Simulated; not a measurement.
# CsMgBiO3: symmetry broken, then relaxed, part 2 of 4

Aim: for CsMgBiO3, disturb the structure and relax it again and break the symmetry and see whether a relaxation comes back.

DFT LDA, scalar-relativistic, plane waves, PAW.

## 7. Relaxing from there

The input, input.yaml:

```yaml
crystal:
  lattice:
    - [3.1803307158, 1.8603936524, 3.7836894725]
    - [-3.1825034389, 1.8641002866, 3.7837167332]
    - [0.0021236778, -3.6284384428, 3.7374656672]
  atoms:
    - { symbol: Cs, position: [0.9004781756, 0.9012681946, 0.8911647854] }
    - { symbol: Mg, position: [0.3089553113, 0.3113302098, 0.3043088432] }
    - { symbol: Bi, position: [0.5666809308, 0.5619509752, 0.5746317281] }
    - { symbol: O, position: [0.4919808296, 0.9819293432, 0.500055338] }
    - { symbol: O, position: [0.4978489679, 0.5035781216, 0.9804687999] }
    - { symbol: O, position: [0.9838502651, 0.4897376358, 0.4991649857] }
basis:
  ecutwfc: 420
kpoints:
  mp_grid: { grid: [6, 6, 6] }
hamiltonian:
  xc: lda
scf:
  occupations: { method: gaussian, width: 0.05 }
output:
  forces: true
  stress: true
  eigenvalues: true
  write_density: true
  write_potential: true
  elf: true
  volumetric_format: npy
relax:
  adjacent_minimum: "off"
  f_tol: 0.01
  max_steps: 80
  cell: { stress_tol: 0.1 }
```

Started as:

```sh
$ dft run input.yaml --threads 1 --pin off --max-ram 2560MiB --backend cpu --events-out ev --progress --plain --runs-dir out
```

Log:

```text
Warning: RAYON_NUM_THREADS=1 ignored (pool sized by the plan → 1); use --threads N
Engine: dft, x86_64-unknown-linux-gnu
Pseudopotentials: kind: paw
Pseudopotential: Cs, paw, valence charge 9, recommended cutoff 420 eV (normal), Cs.paw
Pseudopotential: Mg, paw, valence charge 10, recommended cutoff 420 eV (normal), Mg.paw
Pseudopotential: Bi, paw, valence charge 15, recommended cutoff 420 eV (normal), Bi.paw
Pseudopotential: O, paw, valence charge 6, recommended cutoff 420 eV (normal), O.paw
Functional definition: SPW92
  exchange = slater_x
  correlation = pw_c
Crystal: 6 atoms, lattice volume = 131.641 Å³
Basis set: ecut = 420 eV, 2591 PW (Γ)
Bands: 32, of which v1, the nominal top of the filled ones, is band 26 counted from 1 (25 counted from 0)
Symmetry: 1 space group operations
Space group: P1 (ITA 1), of the structure as read, at distance tolerance 5.1e-5 Å
k-points: 112 of 216 (time reversal used)
Non-local potential: Cs, projectors of the file, l = 0: 3, l = 1: 2, l = 2: 2, l = 3: 2
Non-local potential: Mg, projectors of the file, l = 0: 3, l = 1: 2, l = 2: 1
Non-local potential: Bi, projectors of the file, l = 0: 2, l = 1: 2, l = 2: 2, l = 3: 2
Non-local potential: O, projectors of the file, l = 0: 2, l = 1: 2, l = 2: 1
PAW form: soft (Blöchl's): semilocal exchange-correlation on the pseudo side does not see the compensation charge
PAW frozen core: Cs, regenerated for the run's functional, and the local potential with it (the file was generated under x = pbe(κ = 0.804, μ = 0.2195149727645171), c = pbe(β = 0.06672455060314922))
PAW frozen core: Mg, regenerated for the run's functional, and the local potential with it (the file was generated under x = pbe(κ = 0.804, μ = 0.2195149727645171), c = pbe(β = 0.06672455060314922))
PAW frozen core: Bi, regenerated for the run's functional, and the local potential with it (the file was generated under x = pbe(κ = 0.804, μ = 0.2195149727645171), c = pbe(β = 0.06672455060314922))
PAW frozen core: O, regenerated for the run's functional, and the local potential with it (the file was generated under x = pbe(κ = 0.804, μ = 0.2195149727645171), c = pbe(β = 0.06672455060314922))
PAW one-centre angular grid: Cs, 194 points (default); XC on 64 Gauss nodes
PAW one-centre angular grid: Mg, 110 points (default); XC on 64 Gauss nodes
PAW one-centre angular grid: Bi, 590 points (default); XC on 64 Gauss nodes
PAW one-centre angular grid: O, 110 points (default); XC on 64 Gauss nodes
Initial density: superposition of atomic densities (neutral atoms: chi_scale 0, normalization atom), corrected by the library's trained network
Initial wavefunctions: pseudopotential atomic-orbital guess
Functional: x = slater, c = lda
SCF iter   1: F=—  HF=-21160.043906 eV  |F-HF|=—  |Δ(HF+E_count)|=         —  Δρ=1.27e-2  dr2=2.17e-1  ethr=1.77e-3  ⟨swp⟩=7.3  Hψ=16691  notcnv=0
preconditioner: auto → Resta (q_TF=auto, 2.337 Å⁻¹)  ε∞=3.0  [insulator: Δε(μ)=2.430 eV  Ē_g=15.315 eV  σ=0.050 eV  W_gap=1.00  n_scr=20 (ndim 8)  ℏωp=21.5 eV  f_vac=0.139  D(μ)=0.00/eV (n_scr^D=0)  ε∞_Penn≈3.0]
SCF iter   2: F=—  HF=-21159.998716 eV  |F-HF|=—  |Δ(HF+E_count)|=   4.52e-2  Δρ=6.42e-3  dr2=3.31e-2  ethr=4.18e-4  ⟨swp⟩=2.2  Hψ=6689  notcnv=0  defer=218
SCF iter   3: F=—  HF=-21159.990404 eV  |F-HF|=—  |Δ(HF+E_count)|=   8.31e-3  Δρ=1.75e-3  dr2=3.13e-3  ethr=6.37e-5  ⟨swp⟩=2.0  Hψ=5600  notcnv=0  defer=218
SCF iter   4: F=—  HF=-21159.989444 eV  |F-HF|=—  |Δ(HF+E_count)|=   9.60e-4  Δρ=5.45e-4  dr2=3.56e-4  ethr=6.02e-6  ⟨swp⟩=2.0  Hψ=5663  notcnv=0  defer=218
SCF iter   5: F=—  HF=-21159.989416 eV  |F-HF|=—  |Δ(HF+E_count)|=   2.85e-5  Δρ=3.30e-4  dr2=1.36e-4  ethr=6.84e-7  ⟨swp⟩=2.0  Hψ=5254  notcnv=0  defer=218
SCF iter   6: F=—  HF=-21159.989398 eV  |F-HF|=—  |Δ(HF+E_count)|=   1.76e-5  Δρ=5.58e-5  dr2=4.29e-6  ethr=2.62e-7  ⟨swp⟩=2.0  Hψ=4365  notcnv=0  defer=218
SCF iter   7: F=—  HF=-21159.989402 eV  |F-HF|=—  |Δ(HF+E_count)|=   4.10e-6  Δρ=2.11e-5  dr2=6.28e-7  ethr=8.26e-9  ⟨swp⟩=2.0  Hψ=5106  notcnv=0  defer=218
SCF iter   8: F=—  HF=-21159.989402 eV  |F-HF|=—  |Δ(HF+E_count)|=   1.07e-7  Δρ=1.72e-5  dr2=3.72e-7  ethr=1.92e-10  ⟨swp⟩=15.6  Hψ=32051  notcnv=0
SCF iter   9: F=-21159.989402 eV  HF=-21159.989402 eV  |F-HF|=1.27e-8  |Δ(HF+E_count)|=   4.91e-8  Δρ=3.20e-6  dr2=1.82e-8  ethr=1.92e-10  ⟨swp⟩=7.7  Hψ=25004  notcnv=0
SCF 1 converged in 9 iterations: F = -21159.989402 eV  dr2 = 1.82e-8
relax step   1: F+E_penalty+E_count = -21159.98940236 eV  Δ(F+E_penalty+E_count) = +0.000e0 eV  max|allowed force component| = 1.220e0 eV/Å  Δτ_max = 0.0000 Å  P = -1.372 GPa  Ω = 131.641 Å³  (9 SCF iters, dr2 threshold 1.00e-7 eV, accepted)
Crystal: 6 atoms, lattice volume = 128.874 Å³
Basis set: ecut = 420 eV, 2529 PW (Γ)
Initial density: handed on by an earlier stage of this run
Initial wavefunctions: those handed on with the density
iter 1 solved again at ethr=2.41e-5 eV; its pass at ethr=3.10e-3 eV (dr2=1.25e-2 eV) is discarded
SCF iter   1: F=—  HF=-21160.057233 eV  |F-HF|=—  |Δ(HF+E_count)|=         —  Δρ=3.71e-3  dr2=1.28e-2  ethr=2.41e-5  ⟨swp⟩=2.0  Hψ=20642  notcnv=0
preconditioner: auto → Resta (q_TF=auto, 2.345 Å⁻¹)  ε∞=3.0  [insulator: Δε(μ)=2.597 eV  Ē_g=15.440 eV  σ=0.050 eV  W_gap=1.00  n_scr=20 (ndim 8)  ℏωp=21.7 eV  f_vac=0.129  D(μ)=0.00/eV (n_scr^D=0)  ε∞_Penn≈3.0]
SCF iter   2: F=—  HF=-21160.053925 eV  |F-HF|=—  |Δ(HF+E_count)|=   3.31e-3  Δρ=1.68e-3  dr2=3.45e-3  ethr=2.41e-5  ⟨swp⟩=2.8  Hψ=5884  notcnv=0
SCF iter   3: F=—  HF=-21160.053237 eV  |F-HF|=—  |Δ(HF+E_count)|=   6.88e-4  Δρ=1.23e-3  dr2=1.63e-3  ethr=6.63e-6  ⟨swp⟩=2.0  Hψ=4652  notcnv=0
SCF iter   4: F=—  HF=-21160.052895 eV  |F-HF|=—  |Δ(HF+E_count)|=   3.43e-4  Δρ=2.32e-4  dr2=1.25e-4  ethr=3.14e-6  ⟨swp⟩=2.0  Hψ=5159  notcnv=0
SCF iter   5: F=—  HF=-21160.052889 eV  |F-HF|=—  |Δ(HF+E_count)|=   5.69e-6  Δρ=2.00e-4  dr2=4.73e-5  ethr=2.40e-7  ⟨swp⟩=2.1  Hψ=4995  notcnv=0
SCF iter   6: F=—  HF=-21160.052882 eV  |F-HF|=—  |Δ(HF+E_count)|=   7.42e-6  Δρ=5.46e-5  dr2=3.44e-6  ethr=9.10e-8  ⟨swp⟩=2.0  Hψ=5368  notcnv=0
SCF iter   7: F=-21160.052883 eV  HF=-21160.052883 eV  |F-HF|=1.48e-7  |Δ(HF+E_count)|=   9.84e-7  Δρ=1.09e-5  dr2=2.23e-7  ethr=1.15e-9  ⟨swp⟩=9.1  Hψ=29614  notcnv=0
SCF 2 converged in 7 iterations: F = -21160.052883 eV  dr2 = 2.23e-7
relax step   2: F+E_penalty+E_count = -21160.05288286 eV  Δ(F+E_penalty+E_count) = -6.348e-2 eV  max|allowed force component| = 3.636e-1 eV/Å  Δτ_max = 0.0508 Å  P = -0.272 GPa  Ω = 128.874 Å³  energy of the carried Pulay correction = +6.849e-3 eV  (7 SCF iters, dr2 threshold 6.00e-7 eV, accepted)
Crystal: 6 atoms, lattice volume = 130.244 Å³
Basis set: ecut = 420 eV, 2557 PW (Γ)
iter 1 solved again at ethr=1.61e-5 eV; its pass at ethr=3.10e-3 eV (dr2=8.40e-3 eV) is discarded
SCF iter   1: F=—  HF=-21160.056897 eV  |F-HF|=—  |Δ(HF+E_count)|=         —  Δρ=2.99e-3  dr2=8.49e-3  ethr=1.61e-5  ⟨swp⟩=2.5  Hψ=20826  notcnv=0
preconditioner: auto → Resta (q_TF=auto, 2.341 Å⁻¹)  ε∞=2.9  [insulator: Δε(μ)=2.728 eV  Ē_g=15.467 eV  σ=0.050 eV  W_gap=1.00  n_scr=20 (ndim 8)  ℏωp=21.6 eV  f_vac=0.139  D(μ)=0.00/eV (n_scr^D=0)  ε∞_Penn≈2.9]
SCF iter   2: F=—  HF=-21160.055381 eV  |F-HF|=—  |Δ(HF+E_count)|=   1.52e-3  Δρ=1.53e-3  dr2=2.11e-3  ethr=1.61e-5  ⟨swp⟩=2.3  Hψ=4994  notcnv=0
SCF iter   3: F=—  HF=-21160.055289 eV  |F-HF|=—  |Δ(HF+E_count)|=   9.21e-5  Δρ=9.09e-4  dr2=9.10e-4  ethr=4.06e-6  ⟨swp⟩=2.0  Hψ=5182  notcnv=0
SCF iter   4: F=—  HF=-21160.055173 eV  |F-HF|=—  |Δ(HF+E_count)|=   1.16e-4  Δρ=1.75e-4  dr2=4.69e-5  ethr=1.75e-6  ⟨swp⟩=2.0  Hψ=5018  notcnv=0
SCF iter   5: F=—  HF=-21160.055190 eV  |F-HF|=—  |Δ(HF+E_count)|=   1.72e-5  Δρ=1.57e-4  dr2=3.19e-5  ethr=9.01e-8  ⟨swp⟩=2.0  Hψ=5772  notcnv=0
SCF iter   6: F=—  HF=-21160.055187 eV  |F-HF|=—  |Δ(HF+E_count)|=   2.88e-6  Δρ=3.44e-5  dr2=1.91e-6  ethr=6.14e-8  ⟨swp⟩=2.0  Hψ=4876  notcnv=0
SCF iter   7: F=-21160.055188 eV  HF=-21160.055188 eV  |F-HF|=5.72e-8  |Δ(HF+E_count)|=   9.36e-7  Δρ=7.70e-6  dr2=1.28e-7  ethr=1.15e-9  ⟨swp⟩=12.0  Hψ=30401  notcnv=0
SCF 3 converged in 7 iterations: F = -21160.055188 eV  dr2 = 1.28e-7
relax step   3: F+E_penalty+E_count = -21160.05518835 eV  Δ(F+E_penalty+E_count) = -2.305e-3 eV  max|allowed force component| = 7.010e-2 eV/Å  Δτ_max = 0.0350 Å  P = -0.112 GPa  Ω = 130.244 Å³  energy of the carried Pulay correction = +3.440e-3 eV  (7 SCF iters, dr2 threshold 6.00e-7 eV, accepted)
[... 12 lines left out ...]
relax step   4: F+E_penalty+E_count = -21160.06015150 eV  Δ(F+E_penalty+E_count) = -4.963e-3 eV  max|allowed force component| = 1.133e-1 eV/Å  Δτ_max = 0.0283 Å  P = +0.076 GPa  Ω = 129.113 Å³  energy of the carried Pulay correction = +6.253e-3 eV  (7 SCF iters, dr2 threshold 3.80e-7 eV, accepted)
[... 10 lines left out ...]
relax step   5: F+E_penalty+E_count = -21160.06162502 eV  Δ(F+E_penalty+E_count) = -1.474e-3 eV  max|allowed force component| = 2.729e-2 eV/Å  Δτ_max = 0.0081 Å  P = +0.008 GPa  Ω = 128.705 Å³  energy of the carried Pulay correction = +7.273e-3 eV  (6 SCF iters, dr2 threshold 6.00e-7 eV, accepted)
[... 11 lines left out ...]
relax step   6: F+E_penalty+E_count = -21160.06141960 eV  Δ(F+E_penalty+E_count) = +2.054e-4 eV  max|allowed force component| = 5.480e-3 eV/Å  Δτ_max = 0.0034 Å  P = +0.004 GPa  Ω = 128.830 Å³  energy of the carried Pulay correction = +6.960e-3 eV  (6 SCF iters, dr2 threshold 4.65e-8 eV, accepted)
Initial wavefunctions: pseudopotential atomic-orbital guess (no wavefunctions were taken with the density)
iter 1 solved again at ethr=1.38e-7 eV; its pass at ethr=3.10e-3 eV (dr2=7.20e-5 eV) is discarded
SCF iter   1: F=—  HF=-21160.055387 eV  |F-HF|=—  |Δ(HF+E_count)|=         —  Δρ=1.52e-4  dr2=4.37e-6  ethr=1.38e-7  ⟨swp⟩=4.4  Hψ=27007  notcnv=0
preconditioner: auto → Resta (q_TF=auto, 2.345 Å⁻¹)  ε∞=3.0  [insulator: Δε(μ)=2.640 eV  Ē_g=15.445 eV  σ=0.050 eV  W_gap=1.00  n_scr=20 (ndim 8)  ℏωp=21.7 eV  f_vac=0.132  D(μ)=0.00/eV (n_scr^D=0)  ε∞_Penn≈3.0]
SCF iter   2: F=—  HF=-21160.055387 eV  |F-HF|=—  |Δ(HF+E_count)|=   5.97e-8  Δρ=7.28e-5  dr2=1.72e-6  ethr=8.40e-9  ⟨swp⟩=2.0  Hψ=5789  notcnv=0
SCF iter   3: F=—  HF=-21160.055387 eV  |F-HF|=—  |Δ(HF+E_count)|=   1.77e-7  Δρ=3.50e-5  dr2=2.39e-7  ethr=3.31e-9  ⟨swp⟩=2.0  Hψ=4604  notcnv=0
SCF iter   4: F=—  HF=-21160.055387 eV  |F-HF|=—  |Δ(HF+E_count)|=   6.26e-8  Δρ=1.43e-6  dr2=1.22e-9  ethr=4.59e-10  ⟨swp⟩=2.0  Hψ=5627  notcnv=0
SCF iter   5: F=—  HF=-21160.055387 eV  |F-HF|=—  |Δ(HF+E_count)|=  1.60e-10  Δρ=7.42e-7  dr2=6.74e-10  ethr=1.00e-12  ⟨swp⟩=9.2  Hψ=23449  notcnv=0
SCF iter   6: F=-21160.055387 eV  HF=-21160.055387 eV  |F-HF|=6.55e-11  |Δ(HF+E_count)|=  8.73e-11  Δρ=2.82e-7  dr2=1.12e-10  ethr=1.00e-12  ⟨swp⟩=5.8  Hψ=20497  notcnv=0
SCF 7 converged in 6 iterations: F = -21160.055387 eV  dr2 = 1.12e-10
relax step   7: F+E_penalty+E_count = -21160.05538697 eV  Δ(F+E_penalty+E_count) = +6.033e-3 eV  max|allowed force component| = 5.484e-3 eV/Å  Δτ_max = 0.0000 Å  P = -0.070 GPa  Ω = 128.830 Å³  stress off target by 9.99e-2 GPa  SCF on the basis re-selected at this cell (its energy is not comparable with the rows above)  (6 SCF iters)
basis re-selected at this cell: Δ(F+E_penalty+E_count) = +6.033e-3 eV, ΔP = -0.074 GPa vs the last step (what re-selecting the basis moved, of the pressure what is left beyond the Pulay correction that the steps carried, after the strain that the cell walked since its last selection, with what the two solves' SCF thresholds leave and, on support functions, any second-order correction that the steps lacked; it is no measure of the basis error at this ecutwfc). This SCF's stress stands 9.99e-2 GPa from its target on what of the cell is left free (relax.cell.stress_tol is 1.00e-1 GPa) and its largest allowed force component is 5.48e-3 eV/Å (relax.f_tol is 1.00e-2 eV/Å): within both
SCF converged after 6 iterations
Free energy (F): -21160.055387 eV
Harris-Foulkes:  -21160.055387 eV  (|F-HF|=6.55e-11)
Internal energy: -21160.055387 eV  (E = F + TS)
E sigma→0 (E₀):  -21160.055387 eV
Fermi energy:    6.752000 eV
--- Per-component energies (eV) ---
  E_band       = -569.510819
  E_kinetic    = 1046.421751
  E_local      = -5434.811833  (includes V_loc(G=0)·N_el)
  E_nonlocal   = 847.141410
  E_hartree    = 2006.772777
  E_xc         = -570.451410
  E_vxc        = -589.636781  (∫ρ·V_xc dr)
  E_paw        = -15969.503490  (= ΣΔE_a)
  E_vpaw       = -452.177915  (= ΣTr[D̂ρ^β])
  E_aug_tail   = 0.006966  (compensation charges beyond the density's cutoff)
  E_ewald      = -3086.338474
  E_core_change = 0.706915  (= ΣΔE_core)
  E_smearing   = -0.000000  (= −TS)
  E_closure    = -0.000000  (closes the sum)
  Σ components = -21160.055387   (vs F -21160.055387, Δ=0.00e0)
--- Forces (eV/Å), atoms counted from 1 ---
  atom   1  Cs     0.00005169     0.00014099     0.00548503
  atom   2  Mg     0.00003200    -0.00041243    -0.00004661
  atom   3  Bi    -0.00009547     0.00029961     0.00141666
  atom   4  O      0.00181278    -0.00062776    -0.00298717
  atom   5  O     -0.00005975     0.00112526    -0.00118665
  atom   6  O     -0.00174155    -0.00052238    -0.00267591
  max |Σ_I F_I| component: 5.35e-6 eV/Å
--- Stress (GPa, compression-positive) ---
       -0.099563       0.002257       0.000187
        0.002257      -0.084508      -0.010711
        0.000187      -0.010711      -0.025737
  P = ⅓ Tr σ = -0.0699 GPa (-0.699 kbar)
--- Band table (eV; the first three rows and the last of 112) ---
  k-point 0: bands = ["-67.4103", "-34.9717", "-34.7951", "-34.7949", "-16.8297", "-16.8269", "-16.4931", "-16.4644", "-16.4637", "-15.1324", "-11.9828", "-10.4684", "-10.4613", "-3.4556", "-2.1195", "-2.1153", "-1.8101", "1.1886", "1.6308", "1.6351", "3.3583", "3.3713", "3.5113", "3.9328", "3.9330", "4.3695", "8.3380", "10.1052", "10.1327", "11.2422", "11.3040", "11.3327"]
  k-point 1: bands = ["-67.4103", "-34.9717", "-34.7951", "-34.7949", "-16.8297", "-16.8246", "-16.4931", "-16.4647", "-16.4638", "-15.1249", "-11.9606", "-10.5176", "-10.4688", "-3.5115", "-2.1100", "-2.0505", "-1.8277", "1.0892", "1.6459", "1.8695", "3.3091", "3.3890", "3.6584", "3.8108", "3.9318", "4.2766", "8.5227", "10.2008", "10.2568", "10.8940", "11.1709", "11.1768"]
  k-point 2: bands = ["-67.4103", "-34.9717", "-34.7951", "-34.7949", "-16.8295", "-16.8202", "-16.4932", "-16.4652", "-16.4640", "-15.1097", "-11.9102", "-10.6360", "-10.4696", "-3.6130", "-2.0914", "-1.9335", "-1.8466", "0.9783", "1.6748", "2.2530", "3.2067", "3.4301", "3.4932", "3.9118", "4.0975", "4.1056", "8.6506", "10.1301", "10.4861", "10.7830", "11.1696", "11.1957"]
  k-point 111: bands = ["-67.4103", "-34.9717", "-34.7951", "-34.7949", "-16.8137", "-16.8098", "-16.5010", "-16.4648", "-16.4642", "-15.0797", "-11.9036", "-10.5620", "-10.5606", "-4.4242", "-2.1793", "-2.1764", "-1.9733", "1.8815", "2.2325", "2.2490", "3.6561", "3.6607", "3.9477", "3.9537", "4.4464", "5.4322", "8.1673", "8.1730", "8.3084", "9.4360", "13.1139", "13.1307"]
--- Relaxed structure (6 steps of the walk, 6 accepted, 1 SCFs on fresh bases) ---
  F+E_penalty+E_count = -21160.05538697 eV   max|allowed force component| = 5.484e-3 eV/Å   (the final SCF, on the basis selected at the relaxed cell)
  cell:  # Å, volume = 128.8300 Å³
    - [3.1413550183982197, 1.830234887220473, 3.778714454393805]
    - [-3.140340132893908, 1.8303518369707212, 3.7778202168709774]
    - [0.0006017822259189965, -3.6097728538845577, 3.753552420703991]
  atoms:
    - { symbol: Cs, position: [0.8983637799761266, 0.8983735266181933, 0.8977781176616487] }
    - { symbol: Mg, position: [0.3080586583272997, 0.3080479525580893, 0.30823832461182205] }
    - { symbol: Bi, position: [0.5671862533962043, 0.5671964411928724, 0.5663689117734715] }
    - { symbol: O, position: [0.49786035076771556, 0.982188732820272, 0.49565424947744274] }
    - { symbol: O, position: [0.49622983538041554, 0.4984682520006552, 0.9838916145892395] }
    - { symbol: O, position: [0.9820956024522387, 0.4955195750099181, 0.4978632621863758] }
```

It took 2.4 min on 1 thread of AMD EPYC 9R45 (Zen 5), shared host; peak memory 0.7 GiB.

The steps of the relaxation:

| step | E - E(step 1) (eV/cell) | largest force component (eV/Å) | pressure (GPa) | volume (Å³) |
| --- | --- | --- | --- | --- |
| 1 | 0.0000 | 1.2200 | -1.37 | 131.64 |
| 2 | -0.0635 | 0.3636 | -0.27 | 128.87 |
| 3 | -0.0658 | 0.0701 | -0.11 | 130.24 |
| 4 | -0.0707 | 0.1133 | 0.08 | 129.11 |
| 5 | -0.0722 | 0.0273 | 0.01 | 128.71 |
| 6 | -0.0720 | 0.0055 | 0.00 | 128.83 |
| 7 | -0.0660 | 0.0055 | -0.07 | 128.83 |

Step 1 is the start. Step 7 repeats the geometry before it on a plane-wave basis chosen anew for that cell, so its energy need not be comparable with the rows above.

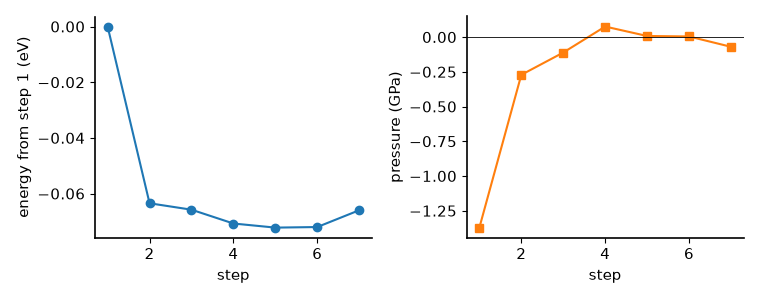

Energy and pressure along the relaxation.

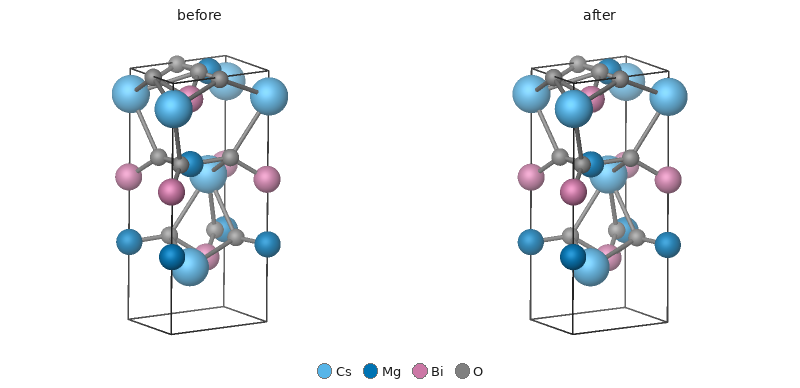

The structure before (left) and after (right) the relaxation, drawn at the same scale. The change is too small to see at this scale.

|  | before | after | change |
| --- | --- | --- | --- |
| a (Å) | 5.281 | 5.244 | -0.7 % |
| b (Å) | 5.284 | 5.243 | -0.8 % |
| c (Å) | 5.209 | 5.208 | 0.0 % |
| α (°) | 74.47 | 73.90 | -0.8 % |
| β (°) | 74.40 | 73.89 | -0.7 % |
| γ (°) | 74.06 | 73.60 | -0.6 % |
| volume (Å³/atom) | 21.94 | 21.47 | -2.1 % |
| shortest distance (Å) | 1.885 | 1.875 | -0.5 % |
| space group (0.01 Å) | P1 | P1 | same |

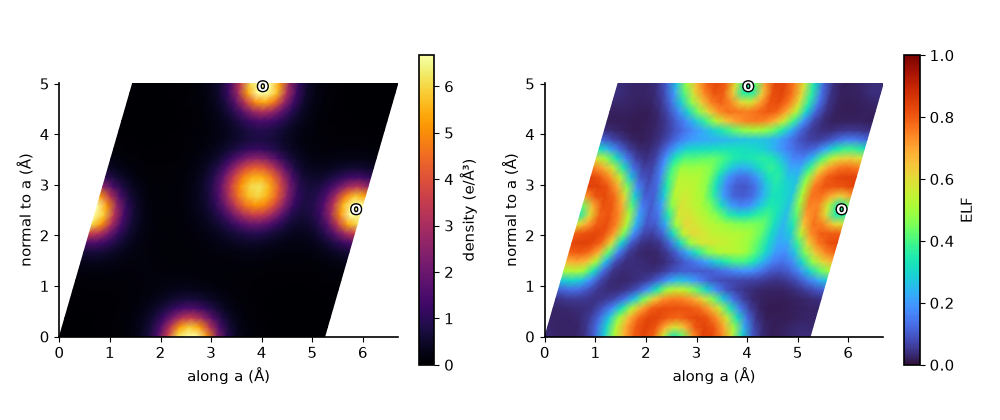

Density (left) and ELF (right) in a lattice plane of the grid's cell (edges 5.24 and 5.21 Å, at 0.496 of the third edge), which holds O. Only atoms in the plane are labelled. Both are smooth fields of the valence electrons: close to the nuclei they are not physical.

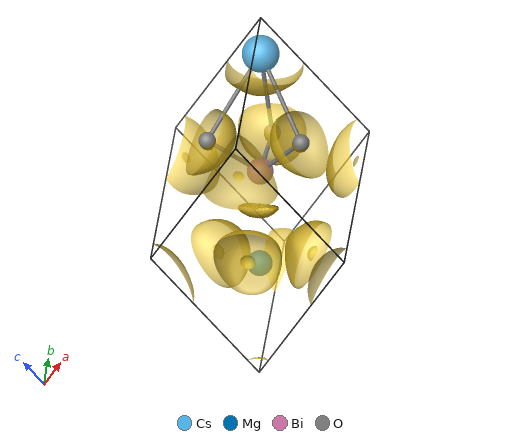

Surface of ELF = 0.57, drawn in one cell.

Outside the cores ELF peaks at 0.85 beside O, off the lines to its neighbours, 0.6 Å from O; 0.63 on the Bi–Mg line, 1.4 Å from Bi.

[end of part 2 of 4]
